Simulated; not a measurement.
**C2S3 (P2_1/c): band gap by G0W0 on PBE**

How far does one-shot GW move the PBE gap of C2S3 (P2_1/c)?

Method: PBE, then G0W0 on it, plane waves, PAW.

### 1. Set-up

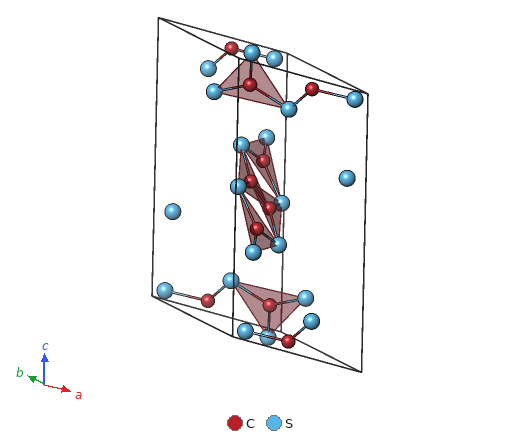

Start, viewed slightly off an axis; carbon red, sulfur blue. Bonds to atoms that aren't drawn are left out. Some periodic images of atoms are drawn too.

The start is a cell from the Crystallography Open Database.

### 2. Relaxation

A relaxation at this level of theory: leftover forces would pass straight into the levels.

This step: DFT, PBE, plane waves, PAW; PAW set soft_1.

The input, input.yaml:

```yaml
crystal:
  lattice:
    - [5.805, 0.0, 0.0]
    - [0.0, 6.6377, 0.0]
    - [-3.5391430821, 0.0, 10.1819277854]
  atoms:
    - { symbol: C, position: [0.42859, 0.9952, 0.03849] }
    - { symbol: C, position: [0.57141, 0.4952, 0.46151] }
    - { symbol: C, position: [0.57141, 0.0048, 0.96151] }
    - { symbol: C, position: [0.42859, 0.5048, 0.53849] }
    - { symbol: C, position: [0.2862, 0.3117, 0.8961] }
    - { symbol: C, position: [0.7138, 0.8117, 0.6039] }
    - { symbol: C, position: [0.7138, 0.6883, 0.1039] }
    - { symbol: C, position: [0.2862, 0.1883, 0.3961] }
    - { symbol: S, position: [0.21533, 0.18527, 0.02019] }
    - { symbol: S, position: [0.78467, 0.68527, 0.47981] }
    - { symbol: S, position: [0.78467, 0.81473, 0.97981] }
    - { symbol: S, position: [0.21533, 0.31473, 0.52019] }
    - { symbol: S, position: [0.52287, 0.20625, 0.85368] }
    - { symbol: S, position: [0.47713, 0.70625, 0.64632] }
    - { symbol: S, position: [0.47713, 0.79375, 0.14632] }
    - { symbol: S, position: [0.52287, 0.29375, 0.35368] }
    - { symbol: S, position: [0.13724, 0.51273, 0.82251] }
    - { symbol: S, position: [0.86276, 0.01273, 0.67749] }
    - { symbol: S, position: [0.86276, 0.48727, 0.17749] }
    - { symbol: S, position: [0.13724, 0.98727, 0.32251] }
kpoints:
  mp_grid: { grid: [4, 4, 2] }
hamiltonian:
  xc: pbe
  pseudopotentials: { kind: paw, paw: { folder: soft_1 } }
scf:
  occupations: { method: fermi_dirac, width: 0.02 }
relax:
  f_tol: 0.02
  max_steps: 60
```

Run with:

```bash
$ dft run input.yaml --threads 2 --pin off --max-ram 92160MiB --backend cuda --events-out ev --progress --plain --runs-dir out --devices 1 --max-vram 13GiB
```

Numbers of over 12 decimals in the logs are rounded to 6 here.

What it wrote:

```text
GPUs: using 1 of 1 available (devices: 1).
Engine: dft, x86_64-unknown-linux-gnu
Pseudopotentials: kind: paw
Pseudopotential: C, paw, valence charge 4, recommended cutoff 420 eV (normal), soft_1/C.paw
Pseudopotential: S, paw, valence charge 6, recommended cutoff 420 eV (normal), soft_1/S.paw
Functional definition: PBE
  parameter kappa = 0.804
  parameter beta = 0.066725
  exchange = pbe_x(kappa = kappa, mu = beta*pi^2/3)
  correlation = pbe_c(beta = beta)
device memory: the entry about to start is reckoned to put 3.6 GiB on a device that reports 50.7 GiB free (of which the cap on the GPU budget leaves the run 13.0 GiB)
GPU FFT provider: cuFFT
GPU libraries: cuBLAS 13.8.2, cuFFT 12.4.0, cuSOLVER 12.3.4
Crystal: 20 atoms, lattice volume = 392.328 Å³
Basis set: ecut = 420 eV, 7669 PW (Γ), exchange–correlation on 80×90×150 points (8 copies of the dense FFT grid, shifted against one another)
Bands: 72, of which v1, the nominal top of the filled ones, is band 52 counted from 1 (51 counted from 0)
Symmetry: 4 space group operations
Space group: P21/c (ITA 14), of the structure as read, at distance tolerance 7.3e-5 Å
k-points: 18 of 32
Non-local potential: C, projectors of the file, l = 0: 2, l = 1: 2, l = 2: 1
Non-local potential: S, projectors of the file, l = 0: 2, l = 1: 2, l = 2: 1
PAW form: soft (Blöchl's): semilocal exchange-correlation on the pseudo side does not see the compensation charge
PAW one-centre angular grid: C, 110 points (default); XC on 64 Gauss nodes
PAW one-centre angular grid: S, 110 points (default); XC on 64 Gauss nodes
Initial density: superposition of atomic densities (chi_scale 0.1, normalization cell, long waves kept (reshape's long-wave potential 0.01 eV rms))
Initial wavefunctions: pseudopotential atomic-orbital guess
GPU buffer pool allocated for 135000 grid points (all kernels)
GPU transforms: local potential and band sums: pruned to the plane-wave sphere, on 40×45×75
Functional: x = pbe(κ = 0.804, μ = 0.219515), c = pbe(β = 0.066725)
SCF iter   1: F=—  HF=-12832.124539 eV  |F-HF|=—  |Δ(HF+E_count)|=         —  Δρ=7.05e-2  dr2=2.43e1  ethr=3.10e-3  ⟨swp⟩=6.3  Hψ=6536  notcnv=0  defer=76
preconditioner: auto → Resta (q_TF=auto, 2.187 Å⁻¹)  ε∞=3.8  [insulator: Δε(μ)=1.742 eV  Ē_g=11.114 eV  σ=0.020 eV  W_gap=1.00  n_scr=64 (ndim 8)  ℏωp=18.7 eV  f_vac=0.007  D(μ)=0.00/eV (n_scr^D=0)  ε∞_Penn≈3.8]
SCF iter   2: F=—  HF=-12826.842520 eV  |F-HF|=—  |Δ(HF+E_count)|=    5.28e0  Δρ=3.37e-2  dr2=5.22e0  ethr=3.10e-3  ⟨swp⟩=3.0  Hψ=2454  notcnv=0  defer=280
SCF iter   3: F=—  HF=-12825.468447 eV  |F-HF|=—  |Δ(HF+E_count)|=    1.37e0  Δρ=4.19e-3  dr2=8.10e-2  ethr=3.10e-3  ⟨swp⟩=3.0  Hψ=2004  notcnv=0  defer=280
SCF iter   4: F=—  HF=-12825.480387 eV  |F-HF|=—  |Δ(HF+E_count)|=   1.19e-2  Δρ=8.29e-4  dr2=3.12e-3  ethr=7.79e-5  ⟨swp⟩=3.0  Hψ=2577  notcnv=0  defer=284
SCF iter   5: F=—  HF=-12825.482040 eV  |F-HF|=—  |Δ(HF+E_count)|=   1.65e-3  Δρ=1.98e-4  dr2=1.81e-4  ethr=3.00e-6  ⟨swp⟩=3.2  Hψ=2030  notcnv=0  defer=284
SCF iter   6: F=—  HF=-12825.482196 eV  |F-HF|=—  |Δ(HF+E_count)|=   1.56e-4  Δρ=4.81e-5  dr2=1.52e-5  ethr=1.74e-7  ⟨swp⟩=2.0  Hψ=1625  notcnv=0  defer=284
SCF iter   7: F=-12825.482210 eV  HF=-12825.482210 eV  |F-HF|=7.67e-7  |Δ(HF+E_count)|=   1.37e-5  Δρ=1.24e-5  dr2=8.48e-7  ethr=9.62e-9  ⟨swp⟩=5.0  Hψ=4750  notcnv=0
SCF 1 converged in 7 iterations: F = -12825.482210 eV  dr2 = 8.48e-7
  greatest PAW one-centre occupation: 0.866 electrons in one spin orbital (limit 2), on the S atom at site 15 (counted from 0), in its partial waves of l = 0
relax step   1: F+E_penalty+E_count = -12825.48221040 eV  Δ(F+E_penalty+E_count) = +0.000e0 eV  max|allowed force component| = 6.079e-1 eV/Å  Δτ_max = 0.0000 Å  (7 SCF iters, dr2 threshold 1.00e-5 eV, accepted)
[...]
relax step   2: F+E_penalty+E_count = -12825.50008985 eV  Δ(F+E_penalty+E_count) = -1.788e-2 eV  max|allowed force component| = 2.348e-1 eV/Å  Δτ_max = 0.0906 Å  (6 SCF iters, dr2 threshold 2.31e-5 eV, accepted)
[...]
relax step   3: F+E_penalty+E_count = -12825.51320246 eV  Δ(F+E_penalty+E_count) = -1.311e-2 eV  max|allowed force component| = 4.764e-2 eV/Å  Δτ_max = 0.0524 Å  (6 SCF iters, dr2 threshold 3.44e-6 eV, accepted)
[...]
relax step   4: F+E_penalty+E_count = -12825.51408412 eV  Δ(F+E_penalty+E_count) = -8.817e-4 eV  max|allowed force component| = 4.129e-2 eV/Å  Δτ_max = 0.0173 Å  (7 SCF iters, accepted)
[...]
relax step   5: F+E_penalty+E_count = -12825.51446130 eV  Δ(F+E_penalty+E_count) = -3.772e-4 eV  max|allowed force component| = 6.019e-3 eV/Å  Δτ_max = 0.0056 Å  (6 SCF iters, accepted)
SCF converged after 6 iterations
Free energy (F): -12825.514461 eV
Harris-Foulkes:  -12825.514461 eV  (|F-HF|=1.15e-8)
Internal energy: -12825.514461 eV  (E = F + TS)
E sigma→0 (E₀):  -12825.514461 eV
Fermi energy:    4.499953 eV
--- Per-component energies (eV) ---
  E_band       = -384.049595
  E_kinetic    = 1955.299552
  E_local      = -3974.049985  (includes V_loc(G=0)·N_el)
  E_nonlocal   = 606.008219
  E_hartree    = 1322.643995
  E_xc         = -1431.170383
  E_vxc        = -1439.479661  (∫ρ·V_xc dr)
  E_paw        = -8101.570541  (= ΣΔE_a)
  E_vpaw       = -177.114376  (= ΣTr[D̂ρ^β])
  E_aug_tail   = 0.000138  (compensation charges beyond the density's cutoff)
  E_ewald      = -3202.675456
  E_smearing   = -0.000000  (= −TS)
  E_closure    = -0.000000  (closes the sum)
  Σ components = -12825.514461   (vs F -12825.514461, Δ=0.00e0)
--- Forces (eV/Å), atoms counted from 1 ---
  atom   1  C     -0.00157239     0.00203431     0.00214843
  atom   2  C      0.00157239     0.00203431    -0.00214843
  atom   3  C      0.00157239    -0.00203431    -0.00214843
  atom   4  C     -0.00157239    -0.00203431     0.00214843
  atom   5  C      0.00306504     0.00438493    -0.00230751
  atom   6  C     -0.00306504     0.00438493     0.00230751
  atom   7  C     -0.00306504    -0.00438493     0.00230751
  atom   8  C      0.00306504    -0.00438493    -0.00230751
  atom   9  S     -0.00552283     0.00092988     0.00254422
  atom  10  S      0.00552283     0.00092988    -0.00254422
  atom  11  S      0.00552283    -0.00092988    -0.00254422
  atom  12  S     -0.00552283    -0.00092988     0.00254422
  atom  13  S     -0.00601946     0.00270402    -0.00238107
  atom  14  S      0.00601946     0.00270402     0.00238107
  atom  15  S      0.00601946    -0.00270402     0.00238107
  atom  16  S     -0.00601946    -0.00270402    -0.00238107
  atom  17  S      0.00287792    -0.00530181     0.00096227
  atom  18  S     -0.00287792    -0.00530181    -0.00096227
  atom  19  S     -0.00287792     0.00530181    -0.00096227
  atom  20  S      0.00287792     0.00530181     0.00096227
  max |Σ_I F_I| component: 1.73e-18 eV/Å
--- Relaxed structure (5 steps of the walk, 5 accepted, 0 SCFs on fresh bases) ---
  F+E_penalty+E_count = -12825.51446130 eV   max|allowed force component| = 6.019e-3 eV/Å
  atoms:
    - { symbol: C, position: [0.427534, 0.995659, 0.038902] }
    - { symbol: C, position: [0.572466, 0.495659, 0.461098] }
    - { symbol: C, position: [0.572466, 0.00434082, 0.961098] }
    - { symbol: C, position: [0.427534, 0.504341, 0.538902] }
    - { symbol: C, position: [0.285777, 0.312352, 0.894724] }
    - { symbol: C, position: [0.714223, 0.812352, 0.605276] }
    - { symbol: C, position: [0.714223, 0.687648, 0.105276] }
    - { symbol: C, position: [0.285777, 0.187648, 0.394724] }
    - { symbol: S, position: [0.214397, 0.186051, 0.019480] }
    - { symbol: S, position: [0.785603, 0.686051, 0.480520] }
    - { symbol: S, position: [0.785603, 0.813949, 0.980520] }
    - { symbol: S, position: [0.214397, 0.313949, 0.519480] }
    - { symbol: S, position: [0.523947, 0.204618, 0.852552] }
    - { symbol: S, position: [0.476053, 0.704618, 0.647448] }
    - { symbol: S, position: [0.476053, 0.795382, 0.147448] }
    - { symbol: S, position: [0.523947, 0.295382, 0.352552] }
    - { symbol: S, position: [0.136903, 0.513799, 0.819158] }
    - { symbol: S, position: [0.863097, 0.013799, 0.680842] }
    - { symbol: S, position: [0.863097, 0.486201, 0.180842] }
    - { symbol: S, position: [0.136903, 0.986201, 0.319158] }
```

The job ended after 16 s (1 × NVIDIA H100 80GB HBM3 (shared by 6 runs) with 2 threads of AMD EPYC 7R13 (Zen 3), shared host; peak memory 1 GiB; 20 s of CPU time).

Step by step:

```csv
step,energy less that of the first step (eV),largest force component (eV/Å)
1,0.0000,0.6079
2,-0.0179,0.2348
3,-0.0310,0.0476
4,-0.0319,0.0413
5,-0.0323,0.0060
```

The run keeps the 4 symmetry operations that it works with, so distortions that break them were not tested.

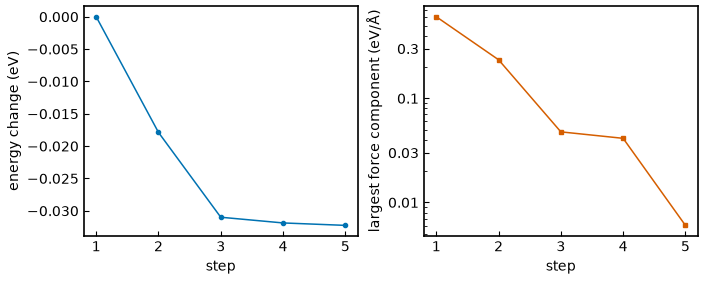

Energy and largest force along the relaxation.

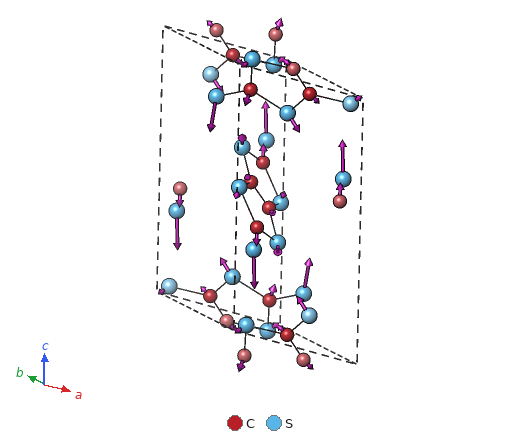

Displacements in the relaxation, exaggerated; the longest in the cell stands for 0.04 Å. Some periodic images of atoms are drawn too.

The atoms that moved most (Å):

```csv
atom,dx,dy,dz,length
S19,-0.010,-0.007,0.034,0.036
S17,0.010,0.007,-0.034,0.036
S20,0.010,-0.007,-0.034,0.036
S18,-0.010,0.007,0.034,0.036
S15,-0.010,0.011,0.011,0.019
S13,0.010,-0.011,-0.011,0.019
S16,0.010,0.011,-0.011,0.019
S14,-0.010,-0.011,0.011,0.019
```

Final coordinates:

```cif
data_structure
_symmetry_space_group_name_H-M 'P 1'
_symmetry_Int_Tables_number 1
_cell_length_a 5.8050
_cell_length_b 6.6377
_cell_length_c 10.7795
_cell_angle_alpha 90.000
_cell_angle_beta 109.167
_cell_angle_gamma 90.000
_cell_volume 392.33
loop_
_atom_site_label
_atom_site_type_symbol
_atom_site_fract_x
_atom_site_fract_y
_atom_site_fract_z
_atom_site_occupancy
C1 C 0.42753 0.99566 0.03890 1
C2 C 0.57247 0.49566 0.46110 1
C3 C 0.57247 0.00434 0.96110 1
C4 C 0.42753 0.50434 0.53890 1
C5 C 0.28578 0.31235 0.89472 1
C6 C 0.71422 0.81235 0.60528 1
C7 C 0.71422 0.68765 0.10528 1
C8 C 0.28578 0.18765 0.39472 1
S9 S 0.21440 0.18605 0.01948 1
S10 S 0.78560 0.68605 0.48052 1
S11 S 0.78560 0.81395 0.98052 1
S12 S 0.21440 0.31395 0.51948 1
S13 S 0.52395 0.20462 0.85255 1
S14 S 0.47605 0.70462 0.64745 1
S15 S 0.47605 0.79538 0.14745 1
S16 S 0.52395 0.29538 0.35255 1
S17 S 0.13690 0.51380 0.81916 1
S18 S 0.86310 0.01380 0.68084 1
S19 S 0.86310 0.48620 0.18084 1
S20 S 0.13690 0.98620 0.31916 1
```

### 3. Bands along the symmetry lines

The cheap functional maps the bands first; the places of the edges decide which points the dearer methods must see.

The input, input.yaml:

```yaml
crystal:
  lattice:
    - [5.805, 0.0, 0.0]
    - [0.0, 6.6377, 0.0]
    - [-3.5391430821, 0.0, 10.1819277854]
  atoms:
    - { symbol: C, position: [0.4275340412, 0.9956591813, 0.0389019337] }
    - { symbol: C, position: [0.5724659588, 0.4956591813, 0.4610980663] }
    - { symbol: C, position: [0.5724659588, 0.0043408187, 0.9610980663] }
    - { symbol: C, position: [0.4275340412, 0.5043408187, 0.5389019337] }
    - { symbol: C, position: [0.2857765633, 0.3123523348, 0.8947240389] }
    - { symbol: C, position: [0.7142234367, 0.8123523348, 0.6052759611] }
    - { symbol: C, position: [0.7142234367, 0.6876476652, 0.1052759611] }
    - { symbol: C, position: [0.2857765633, 0.1876476652, 0.3947240389] }
    - { symbol: S, position: [0.2143970329, 0.1860506622, 0.019479966] }
    - { symbol: S, position: [0.7856029671, 0.6860506622, 0.480520034] }
    - { symbol: S, position: [0.7856029671, 0.8139493378, 0.980520034] }
    - { symbol: S, position: [0.2143970329, 0.3139493378, 0.519479966] }
    - { symbol: S, position: [0.5239473935, 0.2046179098, 0.852551854] }
    - { symbol: S, position: [0.4760526065, 0.7046179098, 0.647448146] }
    - { symbol: S, position: [0.4760526065, 0.7953820902, 0.147448146] }
    - { symbol: S, position: [0.5239473935, 0.2953820902, 0.352551854] }
    - { symbol: S, position: [0.1369031152, 0.5137988273, 0.8191576789] }
    - { symbol: S, position: [0.8630968848, 0.0137988273, 0.6808423211] }
    - { symbol: S, position: [0.8630968848, 0.4862011727, 0.1808423211] }
    - { symbol: S, position: [0.1369031152, 0.9862011727, 0.3191576789] }
kpoints:
  mp_grid: { grid: [4, 4, 2] }
  band_path:
    path:
      - [0.0, 0.0, 0.0]
      - [0.0, 0.5, 0.0]
      - [0.0, 0.5, 0.5]
      - [0.0, 0.0, 0.5]
      - [0.0, 0.0, 0.0]
      - [-0.5, 0.0, 0.5]
      - [-0.5, 0.5, 0.5]
      - [0.0, 0.5, 0.0]
      - [-0.5, 0.5, 0.0]
      - [-0.5, 0.0, 0.0]
      - [0.0, 0.0, 0.0]
    npoints: 10
hamiltonian:
  xc: pbe
  pseudopotentials: { kind: paw, paw: { folder: soft_1 } }
scf:
  occupations: { method: fermi_dirac, width: 0.02 }
  n_extra_bands: 10
output:
  eigenvalues: true
  forces: true
  stress: true
  write_density: true
  write_potential: true
  elf: true
  volumetric_format: npy
```

What it wrote:

```text
[...]
GPUs: using 1 of 1 available (devices: 1).
[...]
GPU FFT provider: cuFFT
GPU libraries: cuBLAS 13.8.2, cuFFT 12.4.0, cuSOLVER 12.3.4
Crystal: 20 atoms, lattice volume = 392.328 Å³
Basis set: ecut = 420 eV, 7669 PW (Γ), exchange–correlation on 80×90×150 points (8 copies of the dense FFT grid, shifted against one another)
Bands: 62, of which v1, the nominal top of the filled ones, is band 52 counted from 1 (51 counted from 0)
Symmetry: 4 space group operations
[...]
k-points: 18 of 32
[...]
GPU buffer pool allocated for 135000 grid points (all kernels)
[...]
SCF iter   1: F=—  HF=-12831.852738 eV  |F-HF|=—  |Δ(HF+E_count)|=         —  Δρ=6.92e-2  dr2=2.34e1  ethr=3.10e-3  ⟨swp⟩=7.1  Hψ=5587  notcnv=0
[...]
SCF iter  10: F=-12825.514461 eV  HF=-12825.514461 eV  |F-HF|=5.24e-9  |Δ(HF+E_count)|=   2.66e-7  Δρ=1.76e-6  dr2=1.71e-8  ethr=9.62e-11  ⟨swp⟩=23.3  Hψ=15101  notcnv=0
SCF 1 converged in 10 iterations: F = -12825.514461 eV  dr2 = 1.71e-8
[...]
NSCF: frozen V_eff on 101 k-points
SCF converged after 10 iterations
Free energy (F): -12825.514461 eV
[...]
Internal energy: -12825.514461 eV  (E = F + TS)
E sigma→0 (E₀):  -12825.514461 eV
Fermi energy:    4.499946 eV
[...]
--- Forces (eV/Å), atoms counted from 1 ---
  atom   1  C     -0.00155757     0.00203698     0.00212625
  atom   2  C      0.00155757     0.00203698    -0.00212625
  atom   3  C      0.00155757    -0.00203698    -0.00212625
  atom   4  C     -0.00155757    -0.00203698     0.00212625
  atom   5  C      0.00308405     0.00435967    -0.00228235
  atom   6  C     -0.00308405     0.00435967     0.00228235
  atom   7  C     -0.00308405    -0.00435967     0.00228235
  atom   8  C      0.00308405    -0.00435967    -0.00228235
  atom   9  S     -0.00551741     0.00093021     0.00252927
  atom  10  S      0.00551741     0.00093021    -0.00252927
  atom  11  S      0.00551741    -0.00093021    -0.00252927
  atom  12  S     -0.00551741    -0.00093021     0.00252927
  atom  13  S     -0.00603263     0.00270116    -0.00236915
  atom  14  S      0.00603263     0.00270116     0.00236915
  atom  15  S      0.00603263    -0.00270116     0.00236915
  atom  16  S     -0.00603263    -0.00270116    -0.00236915
  atom  17  S      0.00287804    -0.00529028     0.00096330
  atom  18  S     -0.00287804    -0.00529028    -0.00096330
  atom  19  S     -0.00287804     0.00529028    -0.00096330
  atom  20  S      0.00287804     0.00529028     0.00096330
  max |Σ_I F_I| component: 8.67e-19 eV/Å
--- Stress (GPa, compression-positive) ---
        1.388612      -0.000000       0.255525
       -0.000000       1.539467       0.000000
        0.255525       0.000000       1.231396
  P = ⅓ Tr σ = 1.3865 GPa (13.865 kbar)
--- Band table (eV; the first three rows and the last of 18) ---
  k-point 0: bands = [... 48 lower, 2.9779, 3.2728, 3.3386, 3.5280, 5.2999, 5.9293, 6.0122, 6.0948, ... 6 higher]
  k-point 1: bands = [... 48 lower, 3.1304, 3.1304, 3.5056, 3.5056, 5.5710, 5.5710, 6.1756, 6.1756, ... 6 higher]
  k-point 2: bands = [... 48 lower, 2.9932, 3.2831, 3.3624, 3.6030, 5.4721, 5.8572, 6.0773, 6.0994, ... 6 higher]
  k-point 17: bands = [... 48 lower, 2.9501, 2.9501, 3.4777, 3.4777, 5.4815, 5.4815, 5.7377, 5.7377, ... 6 higher]
```

Elapsed: 16 s, on 1 × NVIDIA H100 80GB HBM3 (shared by 6 runs) with 2 threads; peak memory 1.2 GiB; 11 s of CPU time.

This step gave:

```yaml
pressure: 1.386 GPa
filled_bands: 52
gap: 1.590 eV
valence_top_at: k = (-0.500, 0.100, 0.000)
conduction_bottom_at: Γ
least_direct_gap: 1.607 eV
```

The gap is indirect, with the least direct gap 0.017 eV higher.

Electronic bands along the path, in eV, zero at the top of the highest nominally filled band:

```csv
point,band 49,band 50,band 51,band 52,band 53,band 54,band 55,band 56
Γ,-0.73,-0.44,-0.37,-0.18,1.59,2.22,2.30,2.38
Z,-0.51,-0.51,-0.21,-0.21,2.02,2.02,2.38,2.38
D,-0.63,-0.63,-0.24,-0.24,2.01,2.01,2.34,2.34
B,-0.58,-0.58,-0.20,-0.20,1.86,1.86,2.47,2.47
Γ,-0.73,-0.44,-0.37,-0.18,1.59,2.22,2.30,2.38
A,-0.54,-0.54,-0.22,-0.22,1.82,1.82,1.94,1.94
E,-0.76,-0.76,-0.23,-0.23,1.77,1.77,2.03,2.03
Z,-0.51,-0.51,-0.21,-0.21,2.02,2.02,2.38,2.38
C2,-0.66,-0.66,-0.25,-0.25,1.68,1.68,2.18,2.18
Y2,-0.75,-0.64,-0.51,0.00,1.62,1.81,1.89,2.01
Γ,-0.73,-0.44,-0.37,-0.18,1.59,2.22,2.30,2.38
```

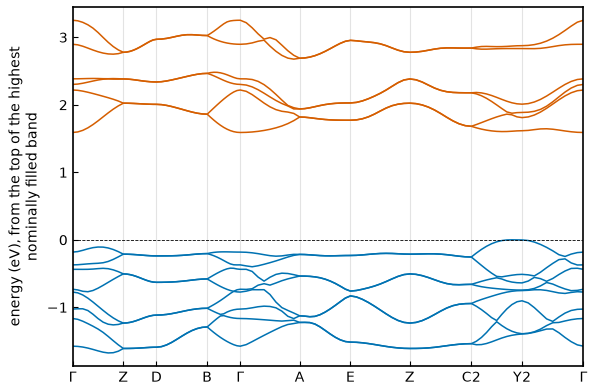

Electronic bands along the path; lines of filled and empty bands in two colours.

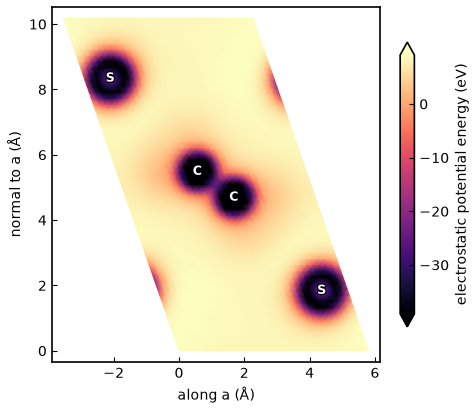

Electrostatic potential energy in the ac plane at fractional y = 0.004, with atoms of C and S within 0.2 Å of it. With pseudopotentials it is smooth inside the atoms' cores, unlike the true potential. The map starts off the cell's origin, so that atoms lie inside it.

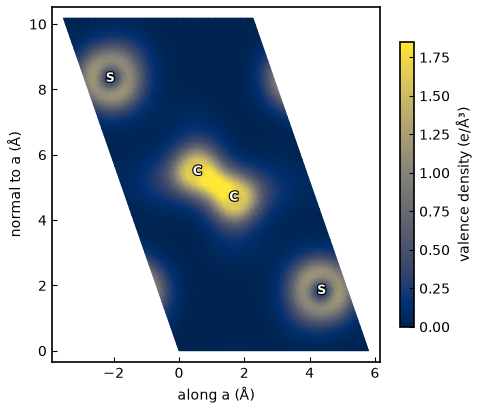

Valence density in the ac plane at fractional y = 0.004, with atoms of C and S within 0.2 Å of it. It is the smooth field of the valence electrons, not physical close to the nuclei. The map starts off the cell's origin, so that atoms lie inside it.

(Continued in part 2 of 2.)

[Paths, hosts, dates, memory and timing lines, banners, echoed tables and standing remarks are left out of the program output.]

[Logs are printed without paths, hosts, clocks, repeated set-up lines and the standing remarks that a program may print on its own settings, such as how far it seeks lower states.]

[Runs of the session that timed out or met a known fault of the program may be left out.]

[Cells called generated may have been cut or substituted from an entry of the Crystallography Open Database or the Materials Project.]

[Hosts, paths, dates, database ids (printed as entryN), source tags and the programs' standing remarks are cut or masked in the printed files.]
